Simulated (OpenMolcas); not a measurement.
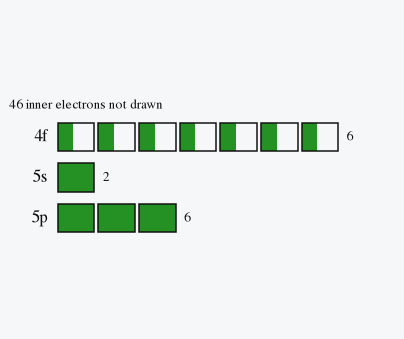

*The outer shells of the leading configuration of the lowest level: a box for each of the 2l + 1 orbitals, shaded by the share of the shell that is filled, with the electron count at the right.*

Multiconfigurational calculation: Sm²⁺ (part 1 of 2)

- system: Sm²⁺, among 6 point charges of −0.5 e at 2.55 Å, trigonal antiprism (D3d), axial distortion 0.95, whose field is part of the energies.
- method: state-averaged CASSCF, active space 6 electrons in the shell 4f, basis ANO-RCC-VDZP, DKH2 scalar Hamiltonian, spin-orbit coupling by RASSI with atomic mean-field integrals (OpenMolcas)

## The input
```
&GATEWAY
Coord
1

Sm 0.0 0.0 0.0
Basis=ANO-RCC-VDZP
Group=XYZ
NoMove
AngMom=0.0 0.0 0.0
AMFI
XField
3 Angstrom 0
0.000000 2.009395 1.569978 -0.500000
1.740187 -1.004698 1.569978 -0.500000
1.740187 1.004698 -1.569978 -0.500000
&SEWARD
&RASSCF
FileOrb=start.orb
Symmetry=1
Spin=7
nActEl=6 0 0
Inactive=15 12
Ras2=0 7
CIRoot=7 7 1
SDav=7
CIMx=300
Iter=120 100
PrWF=0.3
OrbListing=Nothing
MaxOrb=0
>>> COPY $Project.JobIph JOB001
&RASSCF
FileOrb=start.orb
Symmetry=1
Spin=5
nActEl=6 0 0
Inactive=15 12
Ras2=0 7
CIRoot=140 140 1
SDav=140
CIMx=300
Iter=120 100
PrWF=0.3
OrbListing=Nothing
MaxOrb=0
CIOnly
>>> COPY $Project.JobIph JOB002
&RASSCF
FileOrb=start.orb
Symmetry=1
Spin=3
nActEl=6 0 0
Inactive=15 12
Ras2=0 7
CIRoot=162 162 1
SDav=588
CIMx=300
Iter=120 100
PrWF=0.3
OrbListing=Nothing
MaxOrb=0
CIOnly
>>> COPY $Project.JobIph JOB003
&RASSCF
FileOrb=start.orb
Symmetry=1
Spin=1
nActEl=6 0 0
Inactive=15 12
Ras2=0 7
CIRoot=162 162 1
SDav=490
CIMx=300
Iter=120 100
PrWF=0.3
OrbListing=Nothing
MaxOrb=0
CIOnly
>>> COPY $Project.JobIph JOB004
&RASSI
NrOfJobIphs=3 7 86 76
1 2 3 4 5 6 7
1 2 3 4 5 6 7 8 9 10 11 12 13 14 15 16 17 18 19 20 21 22 23 24 25 26 27
28 29 30 31 32 33 34 35 36 37 38 39 40 41 42 43 44 45 46 47 48 49 50 51
52 53 54 55 56 57 58 59 60 61 62 63 64 65 66 67 68 69 70 71 72 73 74 75
76 77 78 79 80 81 82 83 84 85 86
1 2 3 4 5 6 7 8 9 10 11 12 13 14 15 16 17 18 19 20 21 22 23 24 25 26 27
28 29 30 31 32 33 34 35 36 37 38 39 40 41 42 43 44 45 46 47 48 49 50 51
52 53 54 55 56 57 58 59 60 61 62 63 64 65 66 67 68 69 70 71 72 73 74 75
76
IphNames
JOB001
JOB002
JOB003
EJob
SpinOrbit
DIPRint=1.0
SOCoupling=1000.0
Subsets=2
Property=9
'ANGMOM' 1 'ANGMOM' 2 'ANGMOM' 3 'MLTPL  1' 1 'MLTPL  1' 2 'MLTPL  1' 3
'AMFI' 1 'AMFI' 2 'AMFI' 3
SOProperty=3
'ANGMOM' 1 'ANGMOM' 2 'ANGMOM' 3
```

The file start.orb holds starting orbitals from an earlier step. A driver script formed the levels outside the program, from RASSI's spin-orbit matrix and the active-space energies, averaged over the components of each term or state.

Hardware: 1 CPU thread, shared host.

Launched with:
```bash
OMP_NUM_THREADS=1 MOLCAS_MEM=2252 MOLCAS_PROJECT=a pymolcas a.inp > a.log  # once for each step of the input, in one work folder
```

## The program's output (extracts)
```
--- SEWARD ---
Basis set label: SM.ANO-RCC...7S6P4D2F1G.

      Electronic valence basis set:
      ------------------
      Associated Effective Charge  62.000000 au
      Associated Actual Charge     62.000000 au
      Nuclear Model: Point charge

      Shell  nPrim  nBasis  Cartesian Spherical Contaminant
         s      25       7        X
         p      22       6        X
         d      15       4                 X
         f      11       2                 X
         g       4       1                 X
                  Relativistic Douglas-Kroll-Hess integrals:
                    - DKH order of Hamiltonian: 2
                    - DKH order of Properties : 0
                  Atomic mean-field integrals
--- RASSCF ---
Wave function specifications:
      -----------------------------

      Number of closed shell electrons          54
      Number of electrons in active shells       6
      Max number of holes in RAS1 space          0
      Max nr of electrons in RAS3 space          0
      Number of inactive orbitals               27
      Number of active orbitals                  7
      Number of secondary orbitals              34
      Spin quantum number                      3.0
      State symmetry                             1
Orbital specifications:
      -----------------------

      Symmetry species                           1   2
                                                ag  au
      Frozen orbitals                            0   0
      Inactive orbitals                         15  12
      Active orbitals                            0   7
      RAS1 orbitals                              0   0
      RAS2 orbitals                              0   7
      RAS3 orbitals                              0   0
      Secondary orbitals                        21  13
      Deleted orbitals                           0   0
      Number of basis functions                 36  32
      Number of CSFs                             7
      Number of root(s) required                 7
      Iter CI   SX   CI       RASSCF       Energy    max ROT     max BLB   max BLB  Level Ln srch  Step   QN
          iter iter root      energy       change     param      element    value   shift minimum  type update
 Nr of preliminary CI iterations:   1
      Total energies have been shifted. Add               -10000.00 au
        1   1    8    0  -419.11768245    0.00E+00  -2.57E-02   10  23 2  5.69E-02*  0.51   0.00    SX    NO
        2   1    8    0  -419.12191897   -4.24E-03* -1.66E-02    7  23 2  3.90E-02*  0.41   0.00    SX    NO
        3   1    7    0  -419.12338569   -1.47E-03*  1.24E-02   12  25 1  2.68E-02*  0.48   0.00    SX    NO
        4   1    7    0  -419.12420295   -8.17E-04* -8.61E-03   14  27 1 -1.94E-02*  0.43   0.00    SX    NO
        5   1    7    0  -419.12456889   -3.66E-04*  3.55E-03   12  25 1  1.38E-02*  0.46   0.58    LS   YES
        6   1    6    0  -419.12497397   -4.05E-04*  2.38E-04   12  22 2  7.27E-04*  0.45   1.02    QN   YES
        7   1    5    0  -419.12497507   -1.11E-06*  1.05E-04   12  22 2  3.47E-04*  0.45   1.44    LS   YES
        8   1    6    0  -419.12497519   -1.13E-07* -5.71E-05   12  22 2  1.80E-04*  0.45   1.00    QN   YES
        9   1    4    0  -419.12497523   -4.86E-08*  9.30E-06   12  22 2  2.57E-05   0.45   1.13    QN   YES
       10   1    3    0  -419.12497524   -8.49E-10   6.95E-07   15  16 1 -3.32E-06   0.45   1.04    QN   YES
      Convergence after 10 iterations
       11   1    3    0  -419.12497524   -1.82E-12   6.95E-07   15  16 1 -8.44E-07   0.45   1.04    QN   YES
      Natural orbitals and occupation numbers for root  1
      sym 2:   1.000000   1.000000   1.000000   1.000000   1.000000  -0.000000   1.000000
      Natural orbitals and occupation numbers for root  2
      sym 2:   1.000000  -0.000000   1.000000   1.000000   1.000000   1.000000   1.000000
      Natural orbitals and occupation numbers for root  3
      sym 2:   1.000000   1.000000   1.000000  -0.000000   1.000000   1.000000   1.000000
::    RASSCF root number  1 Total energy: -10419.12541528
::    RASSCF root number  2 Total energy: -10419.12541528
::    RASSCF root number  3 Total energy: -10419.12533924
::    RASSCF root number  4 Total energy: -10419.12502956
::    RASSCF root number  5 Total energy: -10419.12502956
::    RASSCF root number  6 Total energy: -10419.12437780
::    RASSCF root number  7 Total energy: -10419.12421993
--- RASSCF ---
Wave function specifications:
      -----------------------------

      Number of closed shell electrons          54
      Number of electrons in active shells       6
      Max number of holes in RAS1 space          0
      Max nr of electrons in RAS3 space          0
      Number of inactive orbitals               27
      Number of active orbitals                  7
      Number of secondary orbitals              34
      Spin quantum number                      2.0
      State symmetry                             1
Orbital specifications:
      -----------------------

      Symmetry species                           1   2
                                                ag  au
      Frozen orbitals                            0   0
      Inactive orbitals                         15  12
      Active orbitals                            0   7
      RAS1 orbitals                              0   0
      RAS2 orbitals                              0   7
      RAS3 orbitals                              0   0
      Secondary orbitals                        21  13
      Deleted orbitals                           0   0
      Number of basis functions                 36  32
      Number of CSFs                           140
      Number of root(s) required               140
      Iter CI   SX   CI       RASSCF       Energy    max ROT     max BLB   max BLB  Level Ln srch  Step   QN
          iter iter root      energy       change     param      element    value   shift minimum  type update
 Nr of preliminary CI iterations:   1
        1   1    0    0-10418.92474391    0.00E+00   0.00E+00   19  32 2 -1.79E-02*  0.00   0.00    SX    NO
      Natural orbitals and occupation numbers for root  1
      sym 2:   0.951726   0.812599   0.823698   0.823178   0.823698   0.812599   0.952502
      Natural orbitals and occupation numbers for root  2
      sym 2:   0.831979   0.814343   0.822385   0.806367   0.951400   0.950471   0.823055
      Natural orbitals and occupation numbers for root  3
      sym 2:   0.908301   0.912531   0.925449   0.816907   0.781515   0.774833   0.880464
::    RASSCF root number  1 Total energy: -10419.02644505
::    RASSCF root number  2 Total energy: -10419.02634528
::    RASSCF root number  3 Total energy: -10419.02634528
::    RASSCF root number  4 Total energy: -10419.02617930
::    RASSCF root number  5 Total energy: -10419.02617930
::    RASSCF root number  6 Total energy: -10419.01228562
::    RASSCF root number  7 Total energy: -10419.01228562
::    RASSCF root number  8 Total energy: -10419.01221011
::    RASSCF root number  9 Total energy: -10419.01217580
::    RASSCF root number 10 Total energy: -10419.01217580
::    RASSCF root number 11 Total energy: -10419.01204021
::    RASSCF root number 12 Total energy: -10419.01204021
::    RASSCF root number 13 Total energy: -10419.01200634
::    RASSCF root number 14 Total energy: -10419.01183586
::    RASSCF root number 15 Total energy: -10419.01183586
::    RASSCF root number 16 Total energy: -10419.01180105
::    RASSCF root number 17 Total energy: -10419.01137330
::    RASSCF root number 18 Total energy: -10419.01137330
::    RASSCF root number 19 Total energy: -10419.01135318
::    RASSCF root number 20 Total energy: -10419.01134263
::    RASSCF root number 21 Total energy: -10419.01134263
::    RASSCF root number 22 Total energy: -10419.01130959
::    RASSCF root number 23 Total energy: -10419.00693142
::    RASSCF root number 24 Total energy: -10419.00687970
::    RASSCF root number 25 Total energy: -10419.00687970
::    RASSCF root number 26 Total energy: -10419.00679802
::    RASSCF root number 27 Total energy: -10419.00679802
::    RASSCF root number 28 Total energy: -10419.00678977
::    RASSCF root number 29 Total energy: -10419.00655848
::    RASSCF root number 30 Total energy: -10419.00633017
--- RASSCF ---
Wave function specifications:
      -----------------------------

      Number of closed shell electrons          54
      Number of electrons in active shells       6
      Max number of holes in RAS1 space          0
      Max nr of electrons in RAS3 space          0
      Number of inactive orbitals               27
      Number of active orbitals                  7
      Number of secondary orbitals              34
      Spin quantum number                      1.0
      State symmetry                             1
Orbital specifications:
      -----------------------

      Symmetry species                           1   2
                                                ag  au
      Frozen orbitals                            0   0
      Inactive orbitals                         15  12
      Active orbitals                            0   7
      RAS1 orbitals                              0   0
      RAS2 orbitals                              0   7
      RAS3 orbitals                              0   0
      Secondary orbitals                        21  13
      Deleted orbitals                           0   0
      Number of basis functions                 36  32
      Number of CSFs                           588
      Number of root(s) required               162
      Iter CI   SX   CI       RASSCF       Energy    max ROT     max BLB   max BLB  Level Ln srch  Step   QN
          iter iter root      energy       change     param      element    value   shift minimum  type update
 Nr of preliminary CI iterations:   1
        1   1    0    0-10418.91843981    0.00E+00   0.00E+00   19  32 2 -1.94E-02*  0.00   0.00    SX    NO
      Natural orbitals and occupation numbers for root  1
      sym 2:   0.860076   0.846482   0.868423   0.852970   0.861245   0.846211   0.864592
      Natural orbitals and occupation numbers for root  2
      sym 2:   0.858929   0.848492   0.863612   0.852933   0.868757   0.844648   0.862630
      Natural orbitals and occupation numbers for root  3
      sym 2:   0.864668   0.845805   0.861370   0.846971   0.861370   0.846971   0.872846
::    RASSCF root number  1 Total energy: -10418.94283885
::    RASSCF root number  2 Total energy: -10418.94283885
::    RASSCF root number  3 Total energy: -10418.94283145
::    RASSCF root number  4 Total energy: -10418.93785341
::    RASSCF root number  5 Total energy: -10418.93785341
::    RASSCF root number  6 Total energy: -10418.93783103
::    RASSCF root number  7 Total energy: -10418.93783100
::    RASSCF root number  8 Total energy: -10418.93781770
::    RASSCF root number  9 Total energy: -10418.93781770
::    RASSCF root number 10 Total energy: -10418.93777468
::    RASSCF root number 11 Total energy: -10418.93777468
::    RASSCF root number 12 Total energy: -10418.93771777
::    RASSCF root number 13 Total energy: -10418.93771777
::    RASSCF root number 14 Total energy: -10418.93765053
::    RASSCF root number 15 Total energy: -10418.93764166
::    RASSCF root number 16 Total energy: -10418.93757094
::    RASSCF root number 17 Total energy: -10418.93757094
::    RASSCF root number 18 Total energy: -10418.93750525
::    RASSCF root number 19 Total energy: -10418.93750525
::    RASSCF root number 20 Total energy: -10418.93747354
::    RASSCF root number 21 Total energy: -10418.93736062
::    RASSCF root number 22 Total energy: -10418.93734393
::    RASSCF root number 23 Total energy: -10418.93734393
::    RASSCF root number 24 Total energy: -10418.93732154
::    RASSCF root number 25 Total energy: -10418.93732153
::    RASSCF root number 26 Total energy: -10418.93731291
::    RASSCF root number 27 Total energy: -10418.93401114
::    RASSCF root number 28 Total energy: -10418.93400816
::    RASSCF root number 29 Total energy: -10418.93393025
::    RASSCF root number 30 Total energy: -10418.93393025
--- RASSCF ---
Wave function specifications:
      -----------------------------

      Number of closed shell electrons          54
      Number of electrons in active shells       6
      Max number of holes in RAS1 space          0
      Max nr of electrons in RAS3 space          0
      Number of inactive orbitals               27
      Number of active orbitals                  7
      Number of secondary orbitals              34
      Spin quantum number                      0.0
      State symmetry                             1
Orbital specifications:
      -----------------------

      Symmetry species                           1   2
                                                ag  au
      Frozen orbitals                            0   0
      Inactive orbitals                         15  12
      Active orbitals                            0   7
      RAS1 orbitals                              0   0
      RAS2 orbitals                              0   7
      RAS3 orbitals                              0   0
      Secondary orbitals                        21  13
      Deleted orbitals                           0   0
      Number of basis functions                 36  32
      Number of CSFs                           490
      Number of root(s) required               162
      Iter CI   SX   CI       RASSCF       Energy    max ROT     max BLB   max BLB  Level Ln srch  Step   QN
          iter iter root      energy       change     param      element    value   shift minimum  type update
 Nr of preliminary CI iterations:   1
        1   1    0    0-10418.87128252    0.00E+00   0.00E+00   19  32 2 -2.35E-02*  0.00   0.00    SX    NO
      Natural orbitals and occupation numbers for root  1
      sym 2:   0.856068   0.848808   0.863871   0.854088   0.863871   0.848808   0.864487
      Natural orbitals and occupation numbers for root  2
      sym 2:   0.955490   0.520292   1.047423   0.896897   1.046977   0.519683   1.013238
      Natural orbitals and occupation numbers for root  3
      sym 2:   0.955490   0.519687   1.046979   0.896897   1.047421   0.520288   1.013238
::    RASSCF root number  1 Total energy: -10418.90509635
::    RASSCF root number  2 Total energy: -10418.90135505
::    RASSCF root number  3 Total energy: -10418.90135505
::    RASSCF root number  4 Total energy: -10418.90134713
::    RASSCF root number  5 Total energy: -10418.90134710
::    RASSCF root number  6 Total energy: -10418.90134666
::    RASSCF root number  7 Total energy: -10418.90134666
::    RASSCF root number  8 Total energy: -10418.90109446
::    RASSCF root number  9 Total energy: -10418.90109429
::    RASSCF root number 10 Total energy: -10418.90106230
::    RASSCF root number 11 Total energy: -10418.90106230
::    RASSCF root number 12 Total energy: -10418.90099737
::    RASSCF root number 13 Total energy: -10418.90099737
::    RASSCF root number 14 Total energy: -10418.90090112
::    RASSCF root number 15 Total energy: -10418.90089782
::    RASSCF root number 16 Total energy: -10418.90081249
::    RASSCF root number 17 Total energy: -10418.90081249
::    RASSCF root number 18 Total energy: -10418.90073225
::    RASSCF root number 19 Total energy: -10418.90073224
::    RASSCF root number 20 Total energy: -10418.90067229
::    RASSCF root number 21 Total energy: -10418.90064211
::    RASSCF root number 22 Total energy: -10418.90059632
::    RASSCF root number 23 Total energy: -10418.90059632
::    RASSCF root number 24 Total energy: -10418.90055832
::    RASSCF root number 25 Total energy: -10418.90055832
::    RASSCF root number 26 Total energy: -10418.90054494
::    RASSCF root number 27 Total energy: -10418.89593697
::    RASSCF root number 28 Total energy: -10418.89593697
::    RASSCF root number 29 Total energy: -10418.89583803
::    RASSCF root number 30 Total energy: -10418.89583556
```

(Continued in part 2.) Outcome of the run: converged.

The OpenMolcas run behind this needed 66 s on one thread (processor not recorded).
